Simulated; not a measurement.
# NaFeO2 (R-3m): how robust is the cRPA U?

Wanted: the sensitivity and cost of U and J for NaFeO2 (R-3m).

Main program and level: unnamed code; constrained RPA on PBEsol, plane waves, PAW.

The database entry behind the starting cell differs from later determinations by our own check (an axis about 1.0 % short against later determinations), so it need not match the best structure at ambient conditions.

### 1. The structure

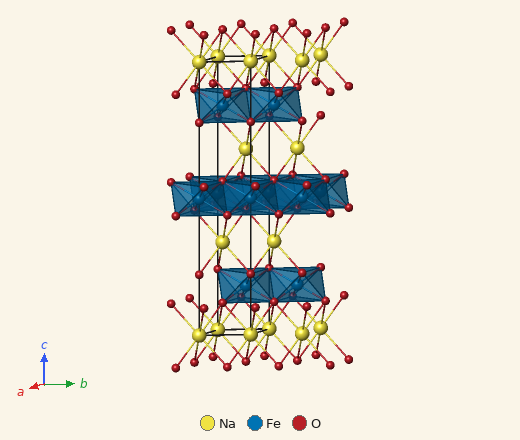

The starting structure, seen slightly off an axis (sodium yellow, iron blue, oxygen red). 1×2×1 cells are drawn. This picture shows the conventional cell, with its axes. Some periodic images of atoms are drawn too.

The cell and positions come from the Crystallography Open Database and are kept as given unless a step says otherwise. The program's search for lower electronic states was switched off, so nothing shows that the state found is the lowest. The default PAW set here is soft_2. Its files were made with PBE.

### 2. Base: Fe t2g, bands v3 to v1, 6×6×6 mesh, medium accuracy

Constrained RPA screens the interaction with every transition except those inside the target bands, which a later many-body model would treat itself.

input.yaml reads:

```yaml
crystal:
  lattice:
    - [-2.35498977, -2.35498977, -4.4895597]
    - [-2.35498977, -4.4895597, -2.35498977]
    - [-4.4895597, -2.35498977, -2.35498977]
  atoms:
    - { symbol: Na, position: [0.0, 0.0, 0.0] }
    - { symbol: Fe, position: [0.5, 0.5, 0.5] }
    - { symbol: O, position: [0.778, 0.778, 0.778] }
    - { symbol: O, position: [0.222, 0.222, 0.222] }
kpoints:
  mp_grid: { grid: [8, 8, 8] }
hamiltonian:
  xc: pbesol
scf:
  occupations: { method: gaussian, width: 0.08 }
  n_extra_bands: 19
  max_iter: 150
  lower_state_search: "off"
output:
  crpa:
    kmesh: [6, 6, 6]
    target_bands: [v3, v1]
    projections: [{ species: Fe, l: d, shell: 3, orbitals: [dxz, dyz, dxy] }]
  local_orbitals:
    kmesh: [6, 6, 6]
    orbitals: [{ species: Fe, l: d, shell: 3, orbitals: [dxz, dyz, dxy] }]
    window: { bands: [v3, v1] }
    seedname: lo
```

Command:

```bash
> dft run input.yaml --threads 4 --pin off --max-ram 9216MiB --backend cpu --events-out ev --progress --plain --runs-dir out
```

Numbers of over 12 decimals in the logs are rounded to 6 here.

What it wrote:

```text
scf.n_extra_bands = 19 over 19 filled bands (N_el = 37.0): the run solves 38 bands
Engine: dft, aarch64-unknown-linux-gnu
Pseudopotentials: kind: paw
Pseudopotential: Na, paw, valence charge 9, recommended cutoff 420 eV (normal), Na.paw
Pseudopotential: Fe, paw, valence charge 16, recommended cutoff 420 eV (normal), Fe.paw
Pseudopotential: O, paw, valence charge 6, recommended cutoff 420 eV (normal), O.paw
Functional definition: PBEsol
  exchange = pbesol_x
  correlation = pbesol_c
Crystal: 4 atoms, lattice volume = 41.917 Å³
Basis set: ecut = 420 eV, 803 PW (Γ)
Bands: 38, of which v1, the nominal top of the filled ones, is band 19 counted from 1 (18 counted from 0)
Symmetry: 12 space group operations
Space group: R-3m (ITA 166), of the structure as read, at distance tolerance 3.5e-5 Å
k-points: 65 of 512
Non-local potential: Na, projectors of the file, l = 0: 3, l = 1: 2, l = 2: 1
Non-local potential: Fe, projectors of the file, l = 0: 3, l = 1: 2, l = 2: 3, l = 3: 1
Non-local potential: O, projectors of the file, l = 0: 2, l = 1: 2, l = 2: 1
PAW form: soft (Blöchl's): semilocal exchange-correlation on the pseudo side does not see the compensation charge
PAW frozen core: Na, regenerated for the run's functional, and the local potential with it (the file was generated under x = pbe(κ = 0.804, μ = 0.219515), c = pbe(β = 0.066725))
PAW frozen core: Fe, regenerated for the run's functional, and the local potential with it (the file was generated under x = pbe(κ = 0.804, μ = 0.219515), c = pbe(β = 0.066725))
PAW frozen core: O, regenerated for the run's functional, and the local potential with it (the file was generated under x = pbe(κ = 0.804, μ = 0.219515), c = pbe(β = 0.066725))
PAW one-centre angular grid: Na, 110 points (default); XC on 64 Gauss nodes
PAW one-centre angular grid: Fe, 590 points (default); XC on 64 Gauss nodes
PAW one-centre angular grid: O, 110 points (default); XC on 64 Gauss nodes
Initial density: superposition of atomic densities (neutral atoms: chi_scale 0, normalization atom), corrected by the library's trained network
Initial wavefunctions: pseudopotential atomic-orbital guess
Functional: x = pbesol(κ = 0.804, μ = 0.123457), c = pbesol(β = 0.046)
SCF iter   1: F=—  HF=-7046.637034 eV  |F-HF|=—  |Δ(HF+E_count)|=         —  Δρ=1.96e-2  dr2=1.07e-1  ethr=1.77e-3  ⟨swp⟩=5.6  Hψ=10672  notcnv=0  defer=322
preconditioner: auto → LDOS  [metal: Δε(μ)=0.031 eV  Ē_g=25.951 eV  σ=0.080 eV  W_gap=0.21  n_scr=16 (ndim 8)  ℏωp=29.8 eV  f_vac=0.082  D(μ)=4.69/eV (n_scr^D=60)  β→1.0]
SCF iter   2: F=—  HF=-7046.627506 eV  |F-HF|=—  |Δ(HF+E_count)|=   9.53e-3  Δρ=1.67e-2  dr2=6.46e-2  ethr=2.88e-4  ⟨swp⟩=2.1  Hψ=4020  notcnv=0  defer=920
[...]
SCF 1 converged in 8 iterations: F = -7046.610073 eV  dr2 = 2.60e-8
[...]
NSCF: frozen V_eff on 35 k-points
NSCF: frozen V_eff on 32 k-points
[...]
cRPA screening: q 1/216
cRPA screening: q 2/216
cRPA screening: q 8/216 (q-point 3)
cRPA screening: q 14/216 (q-point 4)
cRPA screening: q 17/216 (q-point 8)
cRPA screening: q 23/216 (q-point 9)
cRPA screening: q 35/216 (q-point 10)
cRPA screening: q 47/216 (q-point 11)
cRPA screening: q 59/216 (q-point 12)
cRPA screening: q 65/216 (q-point 15)
[...]
cRPA screening: q 198/216 (q-point 89)
cRPA screening: q 204/216 (q-point 94)
cRPA screening: q 210/216 (q-point 95)
cRPA screening: q 216/216 (q-point 130)
SCF converged after 8 iterations
Free energy (F): -7046.610073 eV
Harris-Foulkes:  -7046.610073 eV  (|F-HF|=2.09e-9)
Internal energy: -7046.593571 eV  (E = F + TS)
E sigma→0 (E₀):  -7046.601822 eV
Entropy (-TS):   -0.016502 eV (-4.125 meV/atom)
Fermi energy:    10.098782 eV
--- Per-component energies (eV) ---
  E_band       = -501.796493
  E_kinetic    = 817.671944
  E_local      = -4788.896681  (includes V_loc(G=0)·N_el)
  E_nonlocal   = 431.744477
  E_hartree    = 1913.299984
  E_xc         = -300.565461
  E_vxc        = -387.294000  (∫ρ·V_xc dr)
  E_paw        = -1889.457196  (= ΣΔE_a)
  E_vpaw       = -401.619961  (= ΣTr[D̂ρ^β])
  E_aug_tail   = 0.005577  (compensation charges beyond the density's cutoff)
  E_ewald      = -3230.700686
  E_core_change = 0.304471  (= ΣΔE_core)
  E_smearing   = -0.016502  (= −TS)
  E_closure    = 0.000000  (closes the sum)
  Σ components = -7046.610073   (vs F -7046.610073, Δ=0.00e0)
--- Band table (eV; the first three rows and the last of 65) ---
  k-point 0: bands = [... 15 lower, 7.4933, 9.2239, 9.2239, 10.3290, 12.1273, 12.5600, 12.5600, 16.9726, ... 15 higher]
  k-point 1: bands = [... 15 lower, 7.4113, 9.4440, 9.5130, 10.3179, 12.0301, 12.4444, 12.7795, 17.4038, ... 15 higher]
  k-point 2: bands = [... 15 lower, 7.5689, 9.6317, 9.8206, 10.1792, 11.3700, 12.2870, 14.0489, 17.9150, ... 15 higher]
  k-point 64: bands = [... 15 lower, 7.4616, 9.2276, 9.2276, 10.3453, 12.5840, 12.5840, 13.5668, 15.9682, ... 15 higher]
--- cRPA (band scheme, projected local orbitals): target bands 17..19 (1-based), 3 Wannier function(s), 6×6×6 mesh, 38 bands' worth read of 43 solved, ecut_chi 136.0 eV, v(q+G=0) probe_charge, pair densities all_electron ---
  bands read: the sum over 38 bands ends inside a degenerate multiplet in 6 slots, whose members it reads at an even weight; the widest, k=0: bands 38 to 39 (counted from 1) at 1/2 each
  χ-basis size per q: N_G = 139..158
  window electrons = 5.0000, filled by tetrahedron_uncorrected; constrained ε̄⁻¹(q = 0, 0) head = 0.164468; min gauge Gram eig = 0.6313
  Kanamori averages over each shell's own Wannier functions (sites counted from 0, functions from 1):
    Site 1, 3D, 3 of 5 d orbitals (Wannier functions 1, 2, 3; wannier90's mr 2, 3, 5):
      screened: U = 3.1134 eV, U' = 2.0942 eV, J = 0.4857 eV
      screened, to within: U = 3.3e-3 eV, U' = 3.3e-3 eV, J = 6.4e-4 eV
      bare: V = 19.4281 eV, V' = 18.0129 eV, J = 0.6841 eV
  Hermiticity witness max|P − P†| over intra, direct and exchange elements: 1.78e-15 eV (screened), 7.04e-20 eV (bare)
  Reality witness max|Im| over intra, direct and exchange elements: 5.34e-20 eV (screened), 4.97e-19 eV (bare)
```

The job ended after 10 min (4 threads of Arm Neoverse V1, shared host; peak memory 0.64 GiB; 38 min of CPU time).

This step gave:

| Item | Value |
| --- | --- |
| U | 3.113 eV |
| U prime (inter-orbital) | 2.094 eV |
| J | 0.4857 eV |
| bare V | 19.43 eV |
| bare J | 0.6841 eV |
| stated bound on U | 0.003241 eV |
| U over bare V | 0.1603 |
| electrons in the window | 5.000 |
| head of the constrained inverse dielectric matrix | 0.1645 |
| least eigenvalue of the projection's overlap | 0.6313 |
| target functions | 3 |
| bands in the sums | 38 |
| r.m.s. miss of the model bands | 0.009225 eV |
| width of the target bands | 1.187 eV |
| weight of the projected orbitals in the window | 0.8829 |

On the Fe t2g shell, screening brings the on-site interaction from 19.4 eV down to U = 3.11 eV.

### 3. Changed: 4×4×4 mesh

Edit input.yaml of step 2 so:

```diff
@@ -21,9 +21,4 @@
   crpa:
-    kmesh: [6, 6, 6]
+    kmesh: [4, 4, 4]
     target_bands: [v3, v1]
     projections: [{ species: Fe, l: d, shell: 3, orbitals: [dxz, dyz, dxy] }]
-  local_orbitals:
-    kmesh: [6, 6, 6]
-    orbitals: [{ species: Fe, l: d, shell: 3, orbitals: [dxz, dyz, dxy] }]
-    window: { bands: [v3, v1] }
-    seedname: lo
```

What it wrote:

```text
[...]
Crystal: 4 atoms, lattice volume = 41.917 Å³
Basis set: ecut = 420 eV, 803 PW (Γ)
Bands: 38, of which v1, the nominal top of the filled ones, is band 19 counted from 1 (18 counted from 0)
[... 1 set-up line as in the run before ...]
[...]
k-points: 65 of 512
[...]
SCF iter   1: F=—  HF=-7046.637034 eV  |F-HF|=—  |Δ(HF+E_count)|=         —  Δρ=1.96e-2  dr2=1.07e-1  ethr=1.77e-3  ⟨swp⟩=5.6  Hψ=10672  notcnv=0  defer=322
[...]
SCF iter   8: F=-7046.610073 eV  HF=-7046.610073 eV  |F-HF|=2.09e-9  |Δ(HF+E_count)|=   7.13e-8  Δρ=9.98e-6  dr2=2.60e-8  ethr=2.70e-10  ⟨swp⟩=7.4  Hψ=12168  notcnv=0
SCF 1 converged in 8 iterations: F = -7046.610073 eV  dr2 = 2.60e-8
[...]
NSCF: frozen V_eff on 13 k-points
[...]
cRPA screening: q 1/64
cRPA screening: q 2/64
cRPA screening: q 8/64 (q-point 3)
cRPA screening: q 11/64 (q-point 6)
cRPA screening: q 17/64 (q-point 7)
cRPA screening: q 29/64 (q-point 8)
cRPA screening: q 35/64 (q-point 11)
cRPA screening: q 38/64 (q-point 22)
cRPA screening: q 40/64 (q-point 23)
cRPA screening: q 46/64 (q-point 24)
cRPA screening: q 52/64 (q-point 27)
cRPA screening: q 58/64 (q-point 28)
cRPA screening: q 64/64 (q-point 43)
SCF converged after 8 iterations
Free energy (F): -7046.610073 eV
[...]
Internal energy: -7046.593571 eV  (E = F + TS)
E sigma→0 (E₀):  -7046.601822 eV
Entropy (-TS):   -0.016502 eV (-4.125 meV/atom)
Fermi energy:    10.098782 eV
[...]
--- Band table (eV; the first three rows and the last of 65) ---
  k-point 0: bands = [... 15 lower, 7.4933, 9.2239, 9.2239, 10.3290, 12.1273, 12.5600, 12.5600, 16.9726, ... 15 higher]
  k-point 1: bands = [... 15 lower, 7.4113, 9.4440, 9.5130, 10.3179, 12.0301, 12.4444, 12.7795, 17.4038, ... 15 higher]
  k-point 2: bands = [... 15 lower, 7.5689, 9.6317, 9.8206, 10.1792, 11.3700, 12.2870, 14.0489, 17.9150, ... 15 higher]
  k-point 64: bands = [... 15 lower, 7.4616, 9.2276, 9.2276, 10.3453, 12.5840, 12.5840, 13.5668, 15.9682, ... 15 higher]
[...]
χ-basis size per q: N_G = 143..156
[...]
Site 1, 3D, 3 of 5 d orbitals (Wannier functions 1, 2, 3; wannier90's mr 2, 3, 5):
      screened: U = 3.1651 eV, U' = 2.1467 eV, J = 0.4857 eV
      screened, to within: U = 3.6e-3 eV, U' = 3.6e-3 eV, J = 6.4e-4 eV
      bare: V = 19.4831 eV, V' = 18.0658 eV, J = 0.6851 eV
[...]
```

Wall time 72 s (4 threads); peak memory 0.52 GiB; 4.5 min of CPU time.

This step gave:

```yaml
u: 3.165 eV
u_prime_inter_orbital: 2.147 eV
j: 0.4857 eV
bare_v: 19.48 eV
bare_j: 0.6851 eV
stated_bound_on_u: 0.003560 eV
u_over_bare_v: 0.1625
electrons_in_the_window: 5.000
head_of_the_constrained_inverse_dielectric_matrix: 0.1636
least_eigenvalue_of_the_projection_s_overlap: 0.6313
target_functions: 3
bands_in_the_sums: 38
width_of_the_target_bands: 1.187 eV
weight_of_the_projected_orbitals_in_the_window: 0.8829
```

On the Fe t2g shell, screening brings the on-site interaction from 19.5 eV down to U = 3.17 eV.

### 4. Changed: sums over states on smooth products

Edit input.yaml of step 3 so:

```diff
@@ -21,4 +21,8 @@
   crpa:
-    kmesh: [4, 4, 4]
+    kmesh: [6, 6, 6]
     target_bands: [v3, v1]
     projections: [{ species: Fe, l: d, shell: 3, orbitals: [dxz, dyz, dxy] }]
+    accuracy: sum_over_states
+    pair_densities: pseudo
+    n_empty_bands: 38
+    ecut_chi: 136
```

What it wrote:

```text
[...]
Crystal: 4 atoms, lattice volume = 41.917 Å³
Basis set: ecut = 420 eV, 803 PW (Γ)
Bands: 38, of which v1, the nominal top of the filled ones, is band 19 counted from 1 (18 counted from 0)
[... 1 set-up line as in the run before ...]
[...]
k-points: 65 of 512
[...]
χ-basis size per q: N_G = 139..158
[...]
U and J over all bands: no bound (output.crpa.accuracy: sum_over_states); those below are of the sums over the bands read on the sphere of ecut_chi alone
[...]
Site 1, 3D, 3 of 5 d orbitals (Wannier functions 1, 2, 3; wannier90's mr 2, 3, 5):
      screened: U = 3.3805 eV, U' = 2.0966 eV, J = 0.6117 eV
      bare: V = 19.4281 eV, V' = 18.0129 eV, J = 0.6841 eV
[...]
[key lines of the parts left out:]
SCF converged after 8 iterations
Free energy (F): -7046.610073 eV
Fermi energy:    10.098782 eV
```

The job ended after 79 s (4 threads; peak memory 0.55 GiB; 4.8 min of CPU time).

This variant gives U = 3.38 eV against 3.11 eV. It is a finite sum over empty states with no bound on its error and stays out of the table below.

### 5. Changed: smooth pair densities

Edit input.yaml of step 4 so:

```diff
@@ -24,5 +24,2 @@
     projections: [{ species: Fe, l: d, shell: 3, orbitals: [dxz, dyz, dxy] }]
-    accuracy: sum_over_states
     pair_densities: pseudo
-    n_empty_bands: 38
-    ecut_chi: 136
```

What it wrote:

```text
[...]
Crystal: 4 atoms, lattice volume = 41.917 Å³
Basis set: ecut = 420 eV, 803 PW (Γ)
Bands: 38, of which v1, the nominal top of the filled ones, is band 19 counted from 1 (18 counted from 0)
[... 1 set-up line as in the run before ...]
[...]
k-points: 65 of 512
[...]
χ-basis size per q: N_G = 139..158
[...]
Site 1, 3D, 3 of 5 d orbitals (Wannier functions 1, 2, 3; wannier90's mr 2, 3, 5):
      screened: U = 3.1615 eV, U' = 2.0849 eV, J = 0.5114 eV
      screened, to within: U = 1.9e-3 eV, U' = 1.9e-3 eV, J = 1.8e-4 eV
      screened, sum over states alone: U = 3.4154 eV, U' = 2.1221 eV, J = 0.6138 eV
      bare: V = 19.4281 eV, V' = 18.0129 eV, J = 0.6841 eV
[...]
[key lines of the parts left out:]
SCF converged after 8 iterations
Free energy (F): -7046.610073 eV
Fermi energy:    10.098782 eV
```

Wall time 10 min (4 threads); peak memory 0.59 GiB.

This step gave:

* U: 3.162 eV
* U prime (inter-orbital): 2.085 eV
* J: 0.5114 eV
* bare V: 19.43 eV
* bare J: 0.6841 eV
* stated bound on U: 0.001898 eV
* U over bare V: 0.1627
* electrons in the window: 5.000
* head of the constrained inverse dielectric matrix: 0.1648
* least eigenvalue of the projection's overlap: 0.6313
* target functions: 3
* bands in the sums: 38
* width of the target bands: 1.187 eV
* weight of the projected orbitals in the window: 0.8829

On the Fe t2g shell, screening brings the on-site interaction from 19.4 eV down to U = 3.16 eV.

### 6. Changed: one k-point

Edit input.yaml of step 5 so:

```diff
@@ -21,5 +21,4 @@
   crpa:
-    kmesh: [6, 6, 6]
+    kmesh: [1, 1, 1]
     target_bands: [v3, v1]
     projections: [{ species: Fe, l: d, shell: 3, orbitals: [dxz, dyz, dxy] }]
-    pair_densities: pseudo
```

What it wrote:

```text
[...]
Crystal: 4 atoms, lattice volume = 41.917 Å³
Basis set: ecut = 420 eV, 803 PW (Γ)
Bands: 38, of which v1, the nominal top of the filled ones, is band 19 counted from 1 (18 counted from 0)
[... 1 set-up line as in the run before ...]
[...]
k-points: 65 of 512
[...]
k-point 64: bands = [... 15 lower, 7.4616, 9.2276, 9.2276, 10.3453, 12.5840, 12.5840, 13.5668, 15.9682, ... 15 higher]
[...]
χ-basis size per q: N_G = 143..143
[...]
Site 1, 3D, 3 of 5 d orbitals (Wannier functions 1, 2, 3; wannier90's mr 2, 3, 5):
      screened: U = 5.1074 eV, U' = 3.8420 eV, J = 0.5987 eV
      screened, to within: U = 8.0e-3 eV, U' = 8.0e-3 eV, J = 1.1e-3 eV
      bare: V = 22.8751 eV, V' = 21.3294 eV, J = 0.7872 eV
[...]
[key lines of the parts left out:]
SCF converged after 8 iterations
Free energy (F): -7046.610073 eV
Fermi energy:    10.098782 eV
```

It took 2.8 s on 4 threads; peak memory 0.44 GiB.

The run ended normally, though the input holds a fault or crude settings.

The fault put into this input: one k-point. It printed U = 5.11 eV, which is no property of the model meant.

### 7. Side by side

Times are wall times on 4 threads of Arm Neoverse V1, shared host, good to a factor of about two.

| run | bare V (eV) | U (eV) | J (eV) | bound on U (eV) | width (eV) | time |
| --- | --- | --- | --- | --- | --- | --- |
| target window | 19.43 | 3.113 | 0.486 | 0.0032 | 1.19 | 10 min |
| 4×4×4 mesh | 19.48 | 3.165 | 0.486 | 0.0036 | 1.19 | 72 s |
| smooth pair densities | 19.43 | 3.162 | 0.511 | 0.0019 | 1.19 | 10 min |

### 8. Results

```json
{"target window": "U 3.11 eV, J 0.49 eV", "4×4×4 mesh": "U 3.17 eV, J 0.49 eV", "smooth pair densities": "U 3.16 eV, J 0.51 eV"}
```

What this shows: 4×4×4 mesh moves U by +0.05 eV at 0.12 times the time. Smooth pair densities moves U by +0.05 eV. The printed bound covers the solver alone, not the mesh, and no denser mesh than the base was run. The parent state is non-magnetic and the interaction static (zero frequency); U depends on the window and the orbitals, so it belongs to this model alone. A model of the t2g bands alone assumes low spin; where the ion is high-spin, as for many Cr, Mn, Fe and Co compounds, the eg bands are needed too.

[Paths, hosts, dates, memory and timing lines, banners, echoed tables and standing remarks are left out of the program output.]

[Logs are printed without paths, hosts, clocks, repeated set-up lines and the standing remarks that a program may print on its own settings, such as how far it seeks lower states.]

[Runs of the session that timed out or met a known fault of the program may be left out.]

[Hosts, paths, dates, database ids (printed as entryN), source tags and the programs' standing remarks are cut or masked in the printed files.]
